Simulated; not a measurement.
# Computed EPR of Cd⁺ on a K site in KCl

Density-functional theory (PBE) gave the hyperfine couplings of this centre in KCl (spin 1/2), and a spin Hamiltonian with them the powder spectrum at 34 GHz, with a chosen line width of 2.62 mT. Nothing here is fitted to an experiment.

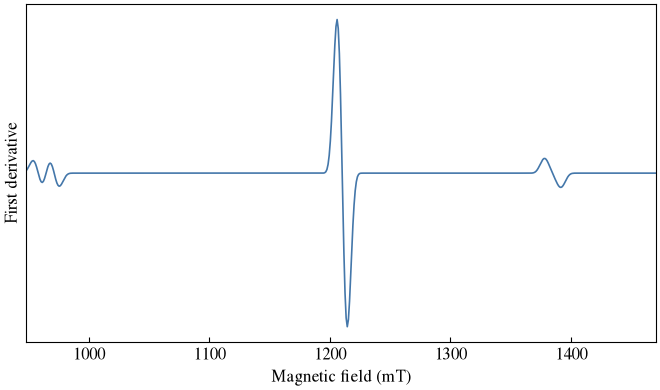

| nucleus | number | distance (Å) | abundance (%) | A_iso (MHz) | principal values (MHz) |
| --- | --- | --- | --- | --- | --- |
| ¹¹³Cd | 1 | 0.00 | 12.22 | −11722.6 | −11722.6, −11722.6, −11722.6 |
| ³⁵Cl | 6 | 3.12 | 75.78 | 37.5 | 28.6, 28.6, 55.2 |

The strongest coupling in the table to an abundant isotope is that of six ³⁵Cl nuclei: 29 to 55 MHz depending on the direction of the field, up to 1.97 mT. By itself it splits the signal into 19 lines. A quarter of natural chlorine is ³⁷Cl, with the same spin and a 17 % smaller coupling. The line width of 2.62 mT is larger than such a step. Without any nuclei the signal would lie at 1210.2 mT (g = 2.0073). The g shifts come from orbital moments inside spheres around the atoms. The cell has 16 atoms, which puts neighbouring centres 8.9 Å apart. That is far more crowded than in a dilute crystal. Atoms that lie as near to a neighbouring centre as to this one are left out, among them all K atoms, whose nuclei therefore don't show.

Wall times in the study that this comes from, which may hold more runs than are used here (K7CdCl8, 16 atoms, k-mesh 2×2×2), on shared hosts:

| program | run | level | cutoff | hardware | wall time |
| --- | --- | --- | --- | --- | --- |
| unnamed code | relaxation of atoms | PBE, spin-polarised | 420 eV | 4 threads of Arm Neoverse V2 | 6.5 s |
| unnamed code | SCF | PBE, spin-polarised | 420 eV | 4 threads of Arm Neoverse V2 | 5.6 s |
